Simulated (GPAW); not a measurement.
# The Li K absorption edge of Li₃Au beside the emission into the same level

Li₃Au, cubic, space group Fm3̄m (No. 225), with a = 6.302 Å. The absorbing Li atom has eight Li at 2.73 Å and six Au at 3.15 Å as nearest neighbours. The Li K edge was computed with LDA in GPAW, from dipole transitions into the empty bands. The core level stays filled, so the final states are those of the ground state. Each line is drawn as a Gaussian of 0.9 eV full width that widens to 3.5 eV at 25 eV.

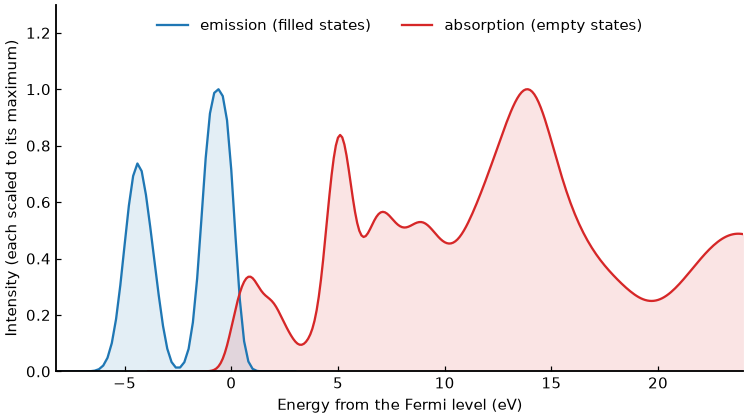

The emission is strongest 0.6 eV below the Fermi level, the absorption 13.9 eV above it. There is no gap on the mesh used, so the filled and empty parts meet. Both parts show the p character at the Li atom: emission that of the filled bands, absorption that of the empty ones. Such bands belong to the neighbours as well. The crystal has two inequivalent Li sites; this is the curve of one of them, while a measurement adds them all. The missing core hole would change the absorption, in the first few eV most of all.

What the underlying runs cost (GPAW, LDA, Li3Au, 4 atoms, cutoff 500 eV), all on 4 MPI ranks of AMD EPYC 7R13 (Zen 3), shared host:

| run | k-mesh | spectrum's k-mesh | empty bands | wall time |
| --- | --- | --- | --- | --- |
| SCF | 7×7×7 | – | – | 6.7 s |
| core-level spectrum | 9×9×9 | 8×8×8 | 40 | 14 s |
